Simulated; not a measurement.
**Run report: YPt₃, band-structure calculation**

- system: YPt₃ (4 atoms in the cell)
- method: DFT PBE, scalar-relativistic, plane waves, PAW, no spin polarisation

The structure derives from an entry of the Crystallography Open Database. Figures and captions count atoms from 1; the log counts them from 0 in places.

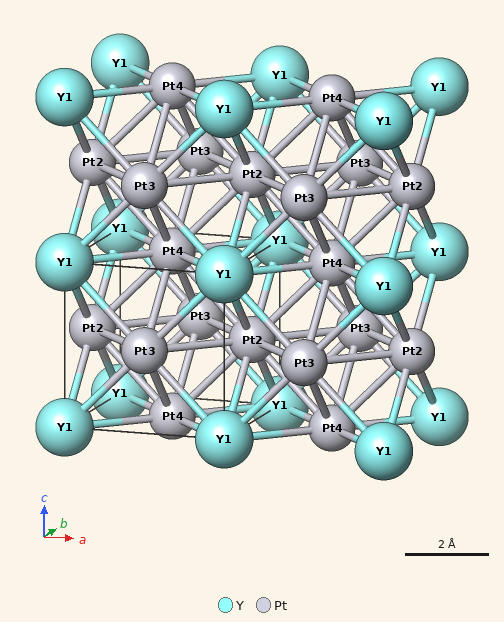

*The structure (ball-and-stick view of the cell of the calculation, repeated 2 × 1 × 2, seen slightly off an axis; atoms are numbered from 1 in the order of the input).*

## Input file
```yaml
crystal:
  lattice:
    - [4.122235389, 0.0, 0.0]
    - [0.0, 4.122235389, 0.0]
    - [0.0, 0.0, 4.122235389]
  atoms:
    - { symbol: "Y", position: [0.0, 0.0, 0.0] }
    - { symbol: Pt, position: [0.0, 0.5, 0.5] }
    - { symbol: Pt, position: [0.5, 0.0, 0.5] }
    - { symbol: Pt, position: [0.5, 0.5, 0.0] }
basis:
  ecutwfc: 420
kpoints:
  mp_grid: { grid: [10, 10, 10] }
  band_path:
    path:
      - [[0.0, 0.0, 0.0], [0.0, 0.5, 0.0], [0.5, 0.5, 0.0], [0.0, 0.0, 0.0], [0.5, 0.5, 0.5], [0.0, 0.5, 0.0]]
      - [[0.5, 0.5, 0.5], [0.5, 0.5, 0.0]]
    npoints: 14
hamiltonian:
  xc: pbe
scf:
  occupations: { method: gaussian, width: 0.1 }
  n_extra_bands: 10
output:
  forces: true
  stress: true
  eigenvalues: true
  populations: true
  dos: { projected: true, de: 0.02, nscf_kmesh: { grid: [15, 15, 15] } }
  bader: true
  write_density: true
  write_potential: true
  elf: true
  volumetric_format: npy
```

Machine: 1 thread of Arm Neoverse N1, 60 GiB of memory available, shared host.

Run as:
```bash
dft run input.yaml --threads 1 --pin off --max-ram 2560MiB --backend cpu --events-out ev --progress --plain --runs-dir out
```

## The program's output
```
scf.n_extra_bands = 10 over 33 filled bands (N_el = 65.0): the run solves 43 bands
Engine: dft, aarch64-unknown-linux-gnu
Pseudopotentials: kind: paw
Pseudopotential: Y, paw, valence charge 11, recommended cutoff 420 eV (normal), Y.paw
Pseudopotential: Pt, paw, valence charge 18, recommended cutoff 420 eV (normal), Pt.paw
Functional definition: PBE
  parameter kappa = 0.804
  parameter beta = 0.06672455060314922
  exchange = pbe_x(kappa = kappa, mu = beta*pi^2/3)
  correlation = pbe_c(beta = beta)
Crystal: 4 atoms, lattice volume = 70.048 Å³
Basis set: ecut = 420 eV, 1357 PW (Γ), exchange–correlation on 60×60×60 points (8 copies of the dense FFT grid, shifted against one another)
Bands: 43, of which v1, the nominal top of the filled ones, is band 33 counted from 1 (32 counted from 0)
Symmetry: 48 space group operations
Space group: Pm-3m (ITA 221), of the structure as read, at distance tolerance 4.1e-5 Å
k-points: 56 of 1000
Non-local potential: Y, projectors of the file, l = 0: 3, l = 1: 2, l = 2: 2, l = 3: 1
Non-local potential: Pt, projectors of the file, l = 0: 3, l = 1: 2, l = 2: 2, l = 3: 1
PAW form: soft (Blöchl's): semilocal exchange-correlation on the pseudo side does not see the compensation charge
PAW one-centre angular grid: Y, 590 points (default); XC on 64 Gauss nodes
PAW one-centre angular grid: Pt, 590 points (default); XC on 64 Gauss nodes
Initial density: superposition of atomic densities (neutral atoms: chi_scale 0, normalization atom), corrected by the library's trained network
Initial wavefunctions: pseudopotential atomic-orbital guess
Functional: x = pbe(κ = 0.804, μ = 0.2195149727645171), c = pbe(β = 0.06672455060314922)
SCF iter   1: F=—  HF=-41421.670763 eV  |F-HF|=—  |Δ(HF+E_count)|=         —  Δρ=2.23e-3  dr2=2.00e-3  ethr=1.77e-3  ⟨swp⟩=5.4  Hψ=8364  notcnv=0  defer=37
preconditioner: auto → Kerker (q_TF=auto, 2.694 Å⁻¹)  [metal: Δε(μ)=0.010 eV  Ē_g=11.417 eV  σ=0.100 eV  W_gap=0.05  n_scr=26 (ndim 8)  ℏωp=27.7 eV  f_vac=0.000  D(μ)=3.31/eV (n_scr^D=26)]
SCF iter   2: F=—  HF=-41421.674471 eV  |F-HF|=—  |Δ(HF+E_count)|=   3.71e-3  Δρ=1.34e-3  dr2=1.03e-3  ethr=3.07e-6  ⟨swp⟩=3.2  Hψ=5286  notcnv=0  defer=43
SCF iter   3: F=—  HF=-41421.674575 eV  |F-HF|=—  |Δ(HF+E_count)|=   1.04e-4  Δρ=2.89e-4  dr2=4.72e-5  ethr=1.58e-6  ⟨swp⟩=2.1  Hψ=3147  notcnv=0  defer=43
SCF iter   4: F=—  HF=-41421.674578 eV  |F-HF|=—  |Δ(HF+E_count)|=   2.63e-6  Δρ=8.12e-5  dr2=1.08e-5  ethr=7.27e-8  ⟨swp⟩=2.4  Hψ=3089  notcnv=0  defer=43
SCF iter   5: F=—  HF=-41421.674576 eV  |F-HF|=—  |Δ(HF+E_count)|=   2.24e-6  Δρ=2.56e-5  dr2=5.41e-7  ethr=1.66e-8  ⟨swp⟩=2.0  Hψ=3031  notcnv=0  defer=43
SCF iter   6: F=-41421.674576 eV  HF=-41421.674576 eV  |F-HF|=1.02e-8  |Δ(HF+E_count)|=   9.50e-9  Δρ=6.12e-6  dr2=2.64e-8  ethr=1.54e-10  ⟨swp⟩=11.5  Hψ=14034  notcnv=0
SCF 1 converged in 6 iterations: F = -41421.674576 eV  dr2 = 2.64e-8
  greatest PAW one-centre occupation: 1.000 electrons in one spin orbital (limit 2), on the Pt atom at site 3 (counted from 0), in its partial waves of l = 0
NSCF: frozen V_eff on 86 k-points
NSCF: frozen V_eff on 120 k-points
SCF converged after 6 iterations
Free energy (F): -41421.674576 eV
Harris-Foulkes:  -41421.674576 eV  (|F-HF|=1.02e-8)
Internal energy: -41421.657963 eV  (E = F + TS)
E sigma→0 (E₀):  -41421.666269 eV
Entropy (-TS):   -0.016613 eV (-4.153 meV/atom)
Fermi energy:    19.026500 eV
--- Per-component energies (eV) ---
  E_band       = -597.851207
  E_kinetic    = 2223.346645
  E_local      = -5644.345021  (includes V_loc(G=0)·N_el)
  E_nonlocal   = 648.759615
  E_hartree    = 2103.238197
  E_xc         = -961.724159
  E_vxc        = -1111.540403  (∫ρ·V_xc dr)
  E_paw        = -31187.927629  (= ΣΔE_a)
  E_vpaw       = -920.555254  (= ΣTr[D̂ρ^β])
  E_aug_tail   = 0.000605  (compensation charges beyond the density's cutoff)
  E_ewald      = -8603.006215
  E_smearing   = -0.016613  (= −TS)
  E_closure    = 0.000000  (closes the sum)
  Σ components = -41421.674576   (vs F -41421.674576, Δ=0.00e0)
--- Forces (eV/Å), atoms counted from 1 ---
  atom   1  Y     -0.00000000     0.00000000    -0.00000000
  atom   2  Pt     0.00000000     0.00000000     0.00000000
  atom   3  Pt    -0.00000000    -0.00000000     0.00000000
  atom   4  Pt    -0.00000000    -0.00000000    -0.00000000
  max |Σ_I F_I| component: 7.60e-29 eV/Å
--- Stress (GPa, compression-positive) ---
       -0.012131       0.000000       0.000000
        0.000000      -0.012131       0.000000
        0.000000       0.000000      -0.012131
  P = ⅓ Tr σ = -0.0121 GPa (-0.121 kbar)
--- Band table (eV; the first three rows and the last of 56) ---
  k-point 0: bands = ["-78.8736", "-78.8579", "-78.8579", "-33.1887", "-33.1887", "-33.1887", "-33.0742", "-33.0742", "-33.0742", "-33.0053", "-33.0053", "-33.0053", "-22.3491", "-2.4362", "-2.4362", "-2.4362", "10.9590", "13.5728", "13.5728", "13.7793", "14.0259", "14.0259", "14.0259", "16.5652", "16.5652", "16.5652", "18.0844", "18.0844", "18.9270", "19.3794", "19.3794", "19.3794", "21.8654", "21.8654", "21.8654", "22.9264", "22.9264", "25.5316", "25.5316", "25.5316", "28.8520", "28.8520", "28.9457"]
  k-point 1: bands = ["-78.8733", "-78.8582", "-78.8579", "-33.1862", "-33.1862", "-33.1845", "-33.0749", "-33.0749", "-33.0744", "-33.0101", "-33.0072", "-33.0072", "-22.3481", "-2.4520", "-2.4382", "-2.4382", "11.0870", "13.6390", "13.6696", "13.8508", "14.0680", "14.1017", "14.1017", "16.5008", "16.6082", "16.6082", "18.0019", "18.0908", "18.8344", "19.0345", "19.0345", "19.3796", "20.9350", "22.0238", "22.0238", "22.8919", "23.4308", "25.4716", "25.4716", "25.4995", "27.3823", "29.1463", "29.2575"]
  k-point 2: bands = ["-78.8723", "-78.8592", "-78.8579", "-33.1791", "-33.1791", "-33.1721", "-33.0770", "-33.0770", "-33.0748", "-33.0237", "-33.0123", "-33.0123", "-22.3455", "-2.4931", "-2.4435", "-2.4435", "11.4589", "13.8068", "13.9495", "14.0569", "14.1894", "14.3263", "14.3263", "16.3216", "16.7210", "16.7210", "17.7671", "18.0925", "18.3090", "18.3090", "18.5716", "19.3803", "19.5116", "22.0838", "22.0838", "22.7880", "23.7245", "25.4214", "25.6571", "25.6571", "26.1502", "29.6240", "29.7704"]
  k-point 55: bands = ["-78.8631", "-78.8631", "-78.8631", "-33.2472", "-33.1674", "-33.1674", "-33.1674", "-33.0181", "-33.0181", "-33.0102", "-33.0102", "-33.0102", "-22.3371", "-2.5085", "-2.5085", "-2.5085", "13.2347", "13.2347", "13.2347", "14.1771", "15.8355", "15.8355", "15.8355", "16.5789", "16.5789", "16.5789", "17.0414", "17.0414", "18.9458", "18.9968", "18.9968", "18.9968", "20.3315", "20.3315", "20.3315", "21.6166", "21.6166", "21.6166", "24.9670", "24.9670", "28.1622", "28.1622", "28.1622"]
--- Löwdin populations: 4 sites ---
  site symbol       q [e]
     0      Y     11.0802
     1     Pt     17.8432
     2     Pt     17.8432
     3     Pt     17.8432
  spilling = 0.006005 (of n_electrons = 65.000000)
--- Bader charges: 4 sites ---
  site symbol  charge [e]  shift [e]
     0      Y      1.7225     0.0000
     1     Pt     -0.5742     0.0000
     2     Pt     -0.5742     0.0000
     3     Pt     -0.5742     0.0000
  estimated error of the sums over rays = 2.1e-4 e
```

## File populations.tsv
```
# site	symbol	l	j	q
# orbitals = lowdin
# n_electrons = 65.000000
# spilling = 0.006005
0	Y	0_4S	-	1.970866
0	Y	0_5S	-	0.783586
0	Y	1_4P	-	5.985814
0	Y	2_4D	-	2.339929
1	Pt	0_5S	-	1.967657
1	Pt	0_6S	-	0.903035
1	Pt	1_5P	-	5.987888
1	Pt	2_5D	-	8.984574
2	Pt	0_5S	-	1.967657
2	Pt	0_6S	-	0.903035
2	Pt	1_5P	-	5.987888
2	Pt	2_5D	-	8.984574
3	Pt	0_5S	-	1.967657
3	Pt	0_6S	-	0.903035
3	Pt	1_5P	-	5.987888
3	Pt	2_5D	-	8.984574
```

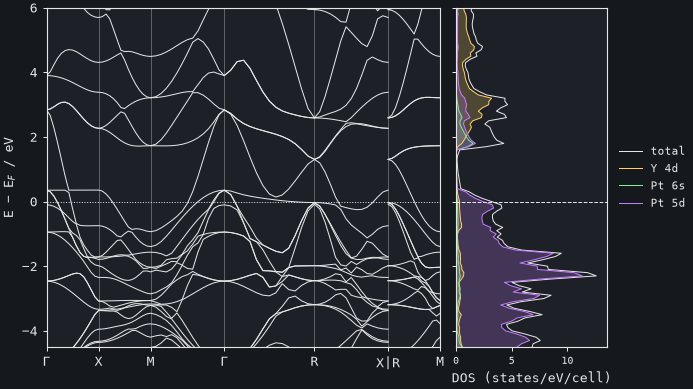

*Band structure along Γ–X–M–Γ–R–X|R–M and density of states (projected on Löwdin-orthogonalised atomic shells), with energies from the Fermi level.*

Bands cross the Fermi level: a metal at this level of theory.

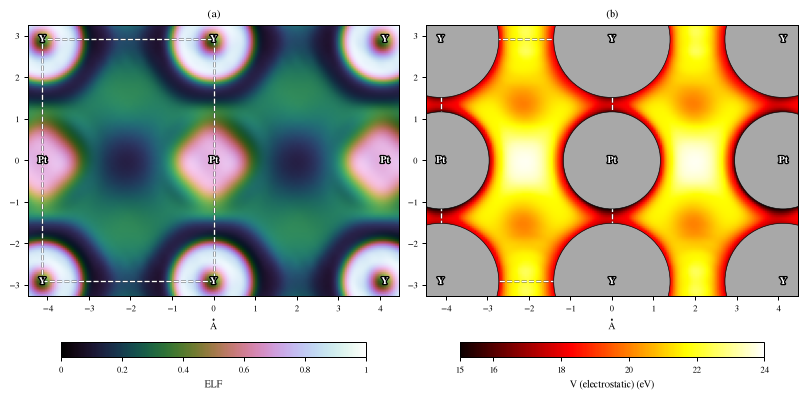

*(a) electron localisation function; (b) electrostatic potential energy of an electron on the (110) plane of the conventional cell. Grey discs, where drawn, cover atomic cores.*

The section cuts through Y and Pt sites. The strong features right at Y and Pt lie inside the PAW spheres (semicore, d or f shells) and say nothing about bonding. Outside the cores the potential energy rises away from the atoms and is highest about 2.0 Å from the nearest atoms; outside the discs it spans about 8 eV, and its zero is arbitrary. The fields are those of the smooth PAW valence density.

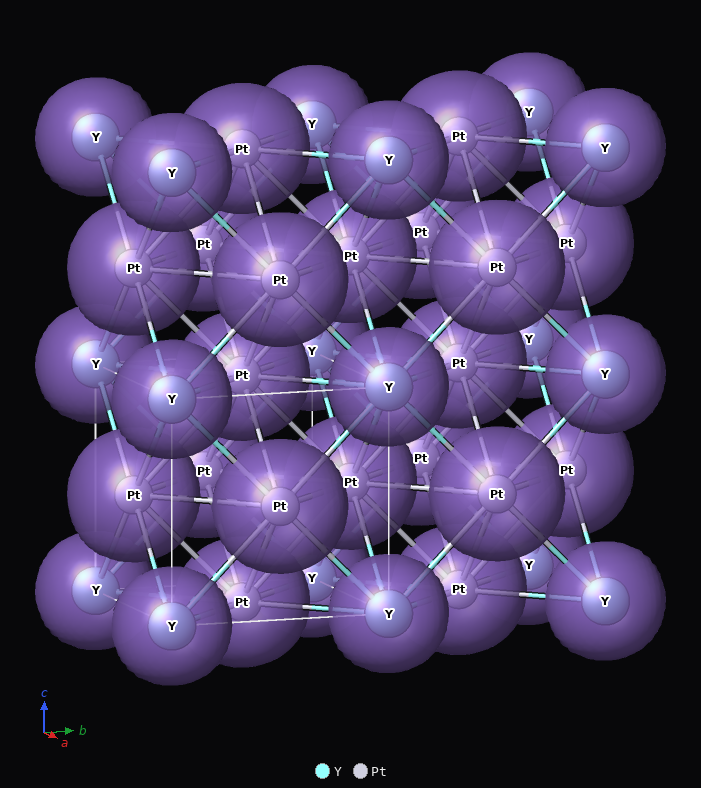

*Isosurface of the valence charge density (pseudo) at 0.4 e/Å³ (purple), seen slightly off an axis. Sticks mark near contacts. The outline is the cell set on symmetry axes.*

At this value the density breaks into separate islands; it holds about 85 % of the electrons treated as valence (semicore included). It is pinched off along the Y–Pt (2.91 Å) and Pt–Pt (2.91 Å) contacts. On the grid the lowest density along these lines, outside the cores, is 0.23 e/Å³ (Y–Pt, 2.91 Å) and 0.31 e/Å³ (Pt–Pt, 2.91 Å).

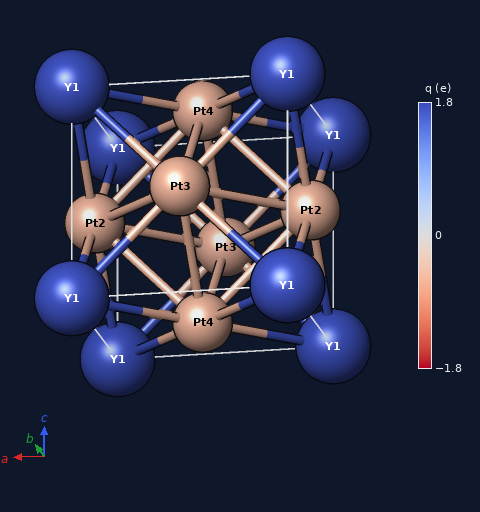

*Bader charges, as the colour of each atom (ball-and-stick view of the cell of the calculation, seen at an oblique angle; atoms are numbered from 1 in the order of the input).*

By element: Y +1.72 and Pt −0.57 e.

## Results in brief

```csv
quantity,value
outcome,converged
space group (tolerance 0.01 Å),Pm-3m (221)
electrons treated,65
free energy,−41421.6746 eV
Fermi energy,19.026 eV
gap on the k-point mesh,none (metallic)
pressure,−0.01 GPa
largest force (length of the vector),under 0.001 eV/Å
wall time,72 s
peak memory,0.53 GiB
```

## Notes

Spin–orbit coupling is left out, which matters for Pt.
